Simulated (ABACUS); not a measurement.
**Band-structure run of KI**

- system: KI (Fm-3m, 2 atoms in the cell)
- method: Kohn-Sham DFT of a periodic cell, LDA, GBRV ultrasoft 1.5 LDA, no spin polarisation (ABACUS 3.10.1)

The structure derives from an entry of the Crystallography Open Database. It belongs to a series of runs on one base structure; here: bands on the converged density.

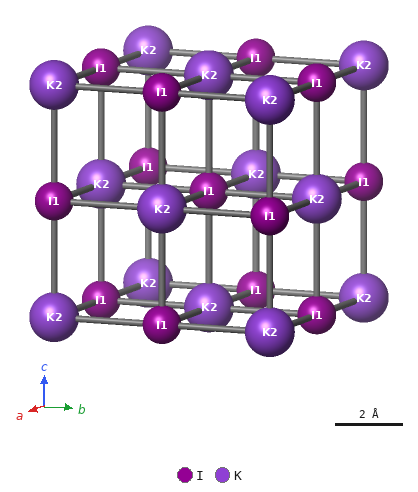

Figure 1. The structure as given in the input (ball-and-stick view of the cell 4 times as large as that of the calculation, set on its symmetry axes, seen slightly off an axis; atoms are numbered from 1 in the order of the input).

### Key numbers

```csv
quantity,value
outcome,converged
space group (tolerance 0.01 Å),Fm-3m (225)
electrons treated,16
Fermi energy of the self-consistent step,3.409 eV
gap on the band path,3.60 eV
hardware,"4 threads of Intel Xeon (Sapphire Rapids), 16 GiB of memory available, shared host"
wall time,13 s (CPU time 53 s)
peak memory,1.1 GiB
```

### Input file
```
INPUT_PARAMETERS
suffix              KI
calculation         nscf
basis_type          pw
pseudo_dir          ./
symmetry            -1
dft_functional      pz
ecutwfc             40.0
pseudo_rcut         10
nspin               1
nbands              18
ks_solver           dav
smearing_method     fd
smearing_sigma      0.00367493
scf_thr             1e-08
scf_nmax            100
mixing_type         broyden
mixing_beta         0.7
ecutrho             320.0
init_chg            file
pw_diag_thr         1e-07
out_band            1
kpar                4
```

### File STRU
```
ATOMIC_SPECIES
I 126.9045 i_lda_v1.uspp.F.UPF
K 39.0983 k_lda_v1.4.uspp.F.UPF

LATTICE_CONSTANT
1.8897261246

LATTICE_VECTORS
-3.5327750000 0.0000000000 3.5327750000
0.0000000000 3.5327750000 3.5327750000
-3.5327750000 3.5327750000 0.0000000000

ATOMIC_POSITIONS
Direct

I
0.0
1
0.5000000000 0.5000000000 0.5000000000 1 1 1

K
0.0
1
0.0000000000 0.0000000000 0.0000000000 1 1 1
```

### File KPT
```
K_POINTS
12
Line
0.00000000 0.00000000 0.00000000 10 // G
0.50000000 0.00000000 0.50000000 10 // X
0.50000000 0.25000000 0.75000000 10 // W
0.37500000 0.37500000 0.75000000 10 // K
0.00000000 0.00000000 0.00000000 10 // G
0.50000000 0.50000000 0.50000000 10 // L
0.62500000 0.25000000 0.62500000 10 // U
0.50000000 0.25000000 0.75000000 10 // W
0.50000000 0.50000000 0.50000000 10 // L
0.37500000 0.37500000 0.75000000 1 // K
0.62500000 0.25000000 0.62500000 10 // U
0.50000000 0.00000000 0.50000000 1 // X
```

Launched with:
```bash
OMP_NUM_THREADS=1 mpirun -np 4 abacus > log
```

### What the program printed
```
ABACUS v3.10.1

               Atomic-orbital Based Ab-initio Computation at UStc

 ------------------------------------------------------------------------------------

 READING GENERAL INFORMATION
                           global_out_dir = OUT.KI/
                           global_in_card = INPUT
                               pseudo_dir = ./
                              orbital_dir =
                                    DSIZE = 4
                                    GSIZE = 1

 READING UNITCELL INFORMATION
                                    ntype = 2
                  lattice constant (Bohr) = 1.88973
              lattice constant (Angstrom) = 1

 READING ATOM TYPE 1
                               atom label = I
                      L=0, number of zeta = 1
                      L=1, number of zeta = 1
                      L=2, number of zeta = 1
             number of atom for this type = 1

 READING ATOM TYPE 2
                               atom label = K
                      L=0, number of zeta = 1
                      L=1, number of zeta = 1
                      L=2, number of zeta = 1
             number of atom for this type = 1

                        TOTAL ATOM NUMBER = 2
DIRECT COORDINATES
    atom                   x                   y                   z     mag                  vx                  vy                  vz
taud_I1            0.5000000000        0.5000000000        0.5000000000  0.0000        0.0000000000        0.0000000000        0.0000000000
taud_K1            0.0000000000        0.0000000000        0.0000000000  0.0000        0.0000000000        0.0000000000        0.0000000000

                          Volume (Bohr^3) = 595.079
                             Volume (A^3) = 88.1815

 Lattice vectors: (Cartesian coordinate: in unit of a_0)
             -3.53277                  +0            +3.53277
                   +0            +3.53277            +3.53277
             -3.53277            +3.53277                  +0
 Reciprocal vectors: (Cartesian coordinate: in unit of 2 pi/a_0)
            -0.141532           -0.141532           +0.141532
            +0.141532           +0.141532           +0.141532
            -0.141532           +0.141532           -0.141532
 The esolver type has been set to : ksdft_pw

                PAO radial cut off (Bohr) = 10

 Read in pseudopotential file is i_lda_v1.uspp.F.UPF
                     pseudopotential type = US
          exchange-correlation functional = PZ
                 nonlocal core correction = 1
                        valence electrons = 7
                                     lmax = 2
                           number of zeta = 2
                     number of projectors = 6
                           L of projector = 0
                           L of projector = 0
                           L of projector = 1
                           L of projector = 1
                           L of projector = 2
                           L of projector = 2
                PAO radial cut off (Bohr) = 10

 Read in pseudopotential file is k_lda_v1.4.uspp.F.UPF
                     pseudopotential type = US
          exchange-correlation functional = PZ
                 nonlocal core correction = 1
                        valence electrons = 9
                                     lmax = 2
                           number of zeta = 4
                     number of projectors = 6
                           L of projector = 0
                           L of projector = 0
                           L of projector = 1
                           L of projector = 1
                           L of projector = 2
                           L of projector = 2
     initial pseudo atomic orbital number = 12

 SETUP THE ELECTRONS NUMBER
             electron number of element I = 7
       total electron number of element I = 7
             electron number of element K = 9
       total electron number of element K = 9
            AUTOSET number of electrons:  = 16
                           occupied bands = 8
                                   NBANDS = 18
                                   NLOCAL = 18

%%%%%%%%%%%%%%%%%%%%%%%%%%%%%%%%%%%%%%%%%%%%%%%%%%%%%%%%%%%%%%%%%%%%%%%%%%%%%%%%%%%%%%%%%%%%%%%%%%%%%%%%%%
 Warning: the number of valence electrons in pseudopotential > 1 for K: [Ar] 4s1
 Pseudopotentials with additional electrons can yield (more) accurate outcomes, but may be less efficient.
 If you're confident that your chosen pseudopotential is appropriate, you can safely ignore this warning.
%%%%%%%%%%%%%%%%%%%%%%%%%%%%%%%%%%%%%%%%%%%%%%%%%%%%%%%%%%%%%%%%%%%%%%%%%%%%%%%%%%%%%%%%%%%%%%%%%%%%%%%%%%

 SETUP THE PLANE WAVE BASIS
 energy cutoff for charge/potential (unit:Ry) = 160
            fft grid for charge/potential = [ 40, 40, 40 ]
                        fft grid division = [ 1, 1, 1 ]
        big fft grid for charge/potential = [ 54, 54, 54 ]
                                     nbxx = 157464
                                     nrxx = 64000

 SETUP PLANE WAVES FOR CHARGE/POTENTIAL
                    number of plane waves = 20179
                         number of sticks = 967

 PARALLEL PW FOR CHARGE/POTENTIAL
     PROC   COLUMNS(POT)             PW
        1            967          20179
 --------------- sum -------------------
        1            967          20179
                            number of |g| = 243
                                  max |g| = 14.4225
                                  min |g| = 0

 energy cutoff for dense charge/potential (unit:Ry) = 320
      fft grid for dense charge/potential = [ 54, 54, 54 ]
                                     nrxx = 157464

 SETUP PLANE WAVES FOR dense CHARGE/POTENTIAL
                    number of plane waves = 57439
                         number of sticks = 1957

 PARALLEL PW FOR dense CHARGE/POTENTIAL
     PROC   COLUMNS(POT)             PW
        1           1957          57439
 --------------- sum -------------------
        1           1957          57439
                            number of |g| = 485
                                  max |g| = 28.9251
                                  min |g| = 0

----------- Double Check Mixing Parameters Begin ------------
mixing_type: broyden
mixing_beta: 0.7
mixing_gg0: 1
mixing_gg0_min: 0.1
mixing_ndim: 8
----------- Double Check Mixing Parameters End ------------

 SETUP K-POINTS
                                    nspin = 1
                                   nkstot = 102
K-POINTS DIRECT COORDINATES
 KPOINTS    DIRECT_X    DIRECT_Y    DIRECT_Z  WEIGHT
       1  0.00000000  0.00000000  0.00000000  1.0000
       2  0.05000000  0.00000000  0.05000000  1.0000
       3  0.10000000  0.00000000  0.10000000  1.0000
       4  0.15000000  0.00000000  0.15000000  1.0000
       5  0.20000000  0.00000000  0.20000000  1.0000
       6  0.25000000  0.00000000  0.25000000  1.0000
       7  0.30000000  0.00000000  0.30000000  1.0000
       8  0.35000000  0.00000000  0.35000000  1.0000
       9  0.40000000  0.00000000  0.40000000  1.0000
      10  0.45000000  0.00000000  0.45000000  1.0000
      11  0.50000000  0.00000000  0.50000000  1.0000
      12  0.50000000  0.02500000  0.52500000  1.0000
      13  0.50000000  0.05000000  0.55000000  1.0000
      14  0.50000000  0.07500000  0.57500000  1.0000
      15  0.50000000  0.10000000  0.60000000  1.0000
      16  0.50000000  0.12500000  0.62500000  1.0000
      17  0.50000000  0.15000000  0.65000000  1.0000
      18  0.50000000  0.17500000  0.67500000  1.0000
      19  0.50000000  0.20000000  0.70000000  1.0000
      20  0.50000000  0.22500000  0.72500000  1.0000
      21  0.50000000  0.25000000  0.75000000  1.0000
      22  0.48750000  0.26250000  0.75000000  1.0000
      23  0.47500000  0.27500000  0.75000000  1.0000
      24  0.46250000  0.28750000  0.75000000  1.0000
      25  0.45000000  0.30000000  0.75000000  1.0000
      26  0.43750000  0.31250000  0.75000000  1.0000
      27  0.42500000  0.32500000  0.75000000  1.0000
      28  0.41250000  0.33750000  0.75000000  1.0000
      29  0.40000000  0.35000000  0.75000000  1.0000
      30  0.38750000  0.36250000  0.75000000  1.0000
[... 72 further k points ...]

           k-point number in this process = 26
       minimum distributed K point number = 25

[... K-POINTS CARTESIAN COORDINATES: 26 rows ...]

[... K-POINTS DIRECT COORDINATES: 26 rows ...]

 SETUP PLANE WAVES FOR WAVE FUNCTIONS
     energy cutoff for wavefunc (unit:Ry) = 40
              fft grid for wave functions = [ 40, 40, 40 ]
                    number of plane waves = 3215
                         number of sticks = 295

 PARALLEL PW FOR WAVE FUNCTIONS
     PROC   COLUMNS(POT)             PW
        1            295           3215
 --------------- sum -------------------
        1            295           3215

 SETUP NONLOCAL PSEUDOPOTENTIALS IN PLANE WAVE BASIS
 I non-local projectors:
 projector 1 L=0
 projector 2 L=0
 projector 3 L=1
 projector 4 L=1
 projector 5 L=2
 projector 6 L=2
 K non-local projectors:
 projector 1 L=0
 projector 2 L=0
 projector 3 L=1
 projector 4 L=1
 projector 5 L=2
 projector 6 L=2
      TOTAL NUMBER OF NONLOCAL PROJECTORS = 36

 Init Non-Local PseudoPotential table :
 Init Non-Local-Pseudopotential done.

                                     npwx = 2637

 Make real space PAO into reciprocal space.
       max mesh points in Pseudopotential = 771
     dq(describe PAO in reciprocal space) = 0.01
                                    max q = 763

 number of pseudo atomic orbitals for I is 2
WARNING: norm of atomic wavefunction # 2 of atomic type I is 0.999991, renormalized

 number of pseudo atomic orbitals for K is 4
WARNING: norm of atomic wavefunction # 3 of atomic type K is 0.997205, renormalized
WARNING: norm of atomic wavefunction # 4 of atomic type K is 0.974917, renormalized

 -------------------------------------------
 NONSELF-CONSISTENT
 -------------------------------------------
                                 init_chg = file
 try to read charge from file
 Read in the charge density: OUT.KI//KI-CHARGE-DENSITY.restart

 PW ALGORITHM --------------- ION=   1  ELEC=   1--------------------------------
 k(1/102) Iter steps (avg)=17 threshold=1e-07
 k(2/102) Iter steps (avg)=20 threshold=1e-07
 k(3/102) Iter steps (avg)=19 threshold=1e-07
 k(4/102) Iter steps (avg)=16 threshold=1e-07
 k(5/102) Iter steps (avg)=18 threshold=1e-07
 k(6/102) Iter steps (avg)=21 threshold=1e-07
 k(7/102) Iter steps (avg)=21 threshold=1e-07
 k(8/102) Iter steps (avg)=21 threshold=1e-07
 k(9/102) Iter steps (avg)=26 threshold=1e-07
 k(10/102) Iter steps (avg)=32 threshold=1e-07
 k(11/102) Iter steps (avg)=25 threshold=1e-07
 k(12/102) Iter steps (avg)=37 threshold=1e-07
 k(13/102) Iter steps (avg)=31 threshold=1e-07
 k(14/102) Iter steps (avg)=31 threshold=1e-07
 k(15/102) Iter steps (avg)=22 threshold=1e-07
 k(16/102) Iter steps (avg)=23 threshold=1e-07
 k(17/102) Iter steps (avg)=31 threshold=1e-07
 k(18/102) Iter steps (avg)=26 threshold=1e-07
 k(19/102) Iter steps (avg)=32 threshold=1e-07
 k(20/102) Iter steps (avg)=25 threshold=1e-07
 k(21/102) Iter steps (avg)=30 threshold=1e-07
 k(22/102) Iter steps (avg)=31 threshold=1e-07
 k(23/102) Iter steps (avg)=25 threshold=1e-07
 k(24/102) Iter steps (avg)=25 threshold=1e-07
 k(25/102) Iter steps (avg)=24 threshold=1e-07
 k(26/102) Iter steps (avg)=22 threshold=1e-07
[... levels at 26 k points of this process ...]

 Density error is 0.00000000000
                          Error Threshold = 1.00000000000e-07
----------------------------------------------------------
     Energy           Rydberg                 eV
----------------------------------------------------------
 E_KohnSham     -121.8703606327      -1658.1313219193
 E_KS(sigma->0) -121.8703606327      -1658.1313219193
 E_Harris       -121.8703606327      -1658.1313219193
 E_band         -9.9152296987        -134.9036208808
 E_one_elec     -29.8019647041       -405.4765315710
 E_Hartree      19.2118237567        261.3902720631
 E_xc           -56.3565440887       -766.7701191943
 E_Ewald        -54.9236755966       -747.2749432172
 E_entropy(-TS) -0.0000000000        -0.0000000000
 E_descf        0.0000000000         0.0000000000
 E_exx          0.0000000000         0.0000000000
 E_Fermi        0.2598615417         3.5355976575
----------------------------------------------------------

 charge density convergence is achieved
 final etot is -1658.1313219 eV
 EFERMI = 3.5355976575 eV

 STATE ENERGY(eV) AND OCCUPATIONS    NSPIN == 1
 1/26 kpoint (Cartesian) = 0.0000 0.0000 0.0000 (2637 pws)
       1       -27.1055      0.0196078
       2       -10.7831      0.0196078
       3       -10.7831      0.0196078
       4       -10.7831      0.0196078
       5       -9.53590      0.0196078
       6        1.08120      0.0196078
       7        1.08120      0.0196078
       8        1.08120      0.0196078
       9        4.68313    2.11407e-12
      10        7.38036    7.89327e-36
      11        7.38036    7.89327e-36
      12        7.38036    7.89327e-36
      13        8.14494    1.80395e-42
      14        8.14494    1.80394e-42
      15        10.5646    1.73483e-63
      16        13.4786    8.47682e-89
      17        13.4786    8.47681e-89
      18        13.4786    8.47654e-89

 2/26 kpoint (Cartesian) = -0.014153 0.0000 0.0000 (2585 pws)
       1       -27.1054      0.0196078
       2       -10.7877      0.0196078
       3       -10.7830      0.0196078
       4       -10.7830      0.0196078
       5       -9.52515      0.0196078
       6        1.01408      0.0196078
       7        1.06929      0.0196078
       8        1.06929      0.0196078
       9        4.77660    3.25971e-13
      10        7.30749    3.38992e-35
      11        7.44209    2.29664e-36
      12        7.44209    2.29664e-36
      13        8.16244    1.27098e-42
      14        8.20348    5.59411e-43
      15        10.6872    1.49479e-64
      16        13.2051    2.01554e-86
      17        13.2561    7.26515e-87
      18        13.2561    7.26510e-87

 3/26 kpoint (Cartesian) = -0.028306 0.0000 0.0000 (2573 pws)
       1       -27.1052      0.0196078
       2       -10.8032      0.0196078
       3       -10.7841      0.0196078
       4       -10.7841      0.0196078
       5       -9.49639      0.0196078
       6       0.842386      0.0196078
       7        1.03567      0.0196078
       8        1.03567      0.0196078
       9        5.02426    2.30190e-15
      10        7.11918    1.46501e-33
      11        7.62381    6.06303e-38
      12        7.62381    6.06303e-38
      13        8.21413    4.52088e-43
      14        8.37088    1.96652e-44
      15        11.0221    1.84380e-67
      16        12.6015    3.52211e-81
      17        12.8754    1.47075e-83
      18        12.8754    1.47075e-83

 4/26 kpoint (Cartesian) = -0.042460 0.0000 0.0000 (2569 pws)
       1       -27.1049      0.0196078
       2       -10.8229      0.0196078
       3       -10.7861      0.0196078
       4       -10.7861      0.0196078
       5       -9.45826      0.0196078
       6       0.626963      0.0196078
       7       0.985956      0.0196078
       8       0.985956      0.0196078
       9        5.35798    2.90687e-18
      10        6.87375    1.98426e-31
      11        7.91662    1.73502e-40
      12        7.91662    1.73502e-40
      13        8.29756    8.52181e-44
      14        8.61592    1.46313e-46
      15        11.5025    1.23882e-71
      16        11.9397    1.97322e-75
      17        12.4864    3.52284e-80
      18        12.4864    3.52282e-80

 5/26 kpoint (Cartesian) = -0.056613 0.0000 0.0000 (2573 pws)
       1       -27.1044      0.0196078
       2       -10.8402      0.0196078
       3       -10.7891      0.0196078
       4       -10.7891      0.0196078
       5       -9.42093      0.0196078
       6       0.420210      0.0196078
       7       0.927475      0.0196078
       8       0.927475      0.0196078
       9        5.71689    2.21812e-21
      10        6.61721    3.35637e-29
      11        8.30704    7.04979e-44
      12        8.30704    7.04979e-44
      13        8.40823    9.31663e-45
      14        8.86145    1.07805e-48
      15        11.3773    1.51326e-70
      16        12.0619    1.71276e-76
      17        12.1224    5.11351e-77
      18        12.1224    5.11347e-77

 6/26 kpoint (Cartesian) = -0.070766 0.0000 0.0000 (2557 pws)
       1       -27.1040      0.0196078
       2       -10.8506      0.0196078
       3       -10.7920      0.0196078
       4       -10.7920      0.0196078
       5       -9.39266      0.0196078
       6       0.253584      0.0196078
       7       0.867486      0.0196078
       8       0.867487      0.0196078
       9        6.05772    2.42948e-24
      10        6.37709    4.08794e-27
      11        8.53939    6.76169e-46
      12        8.77722    5.81125e-48
      13        8.77722    5.81124e-48
      14        8.98035    9.99707e-50
      15        11.0292    1.59862e-67
      16        11.8031    3.03168e-74
      17        11.8031    3.03166e-74
      18        12.6277    2.08708e-81

[... levels at 20 further k points ...]

 --------------------------------------------
 !FINAL_ETOT_IS -1658.131321919348 eV
 --------------------------------------------

 Output bands in file: OUT.KI/BANDS_1.dat
```
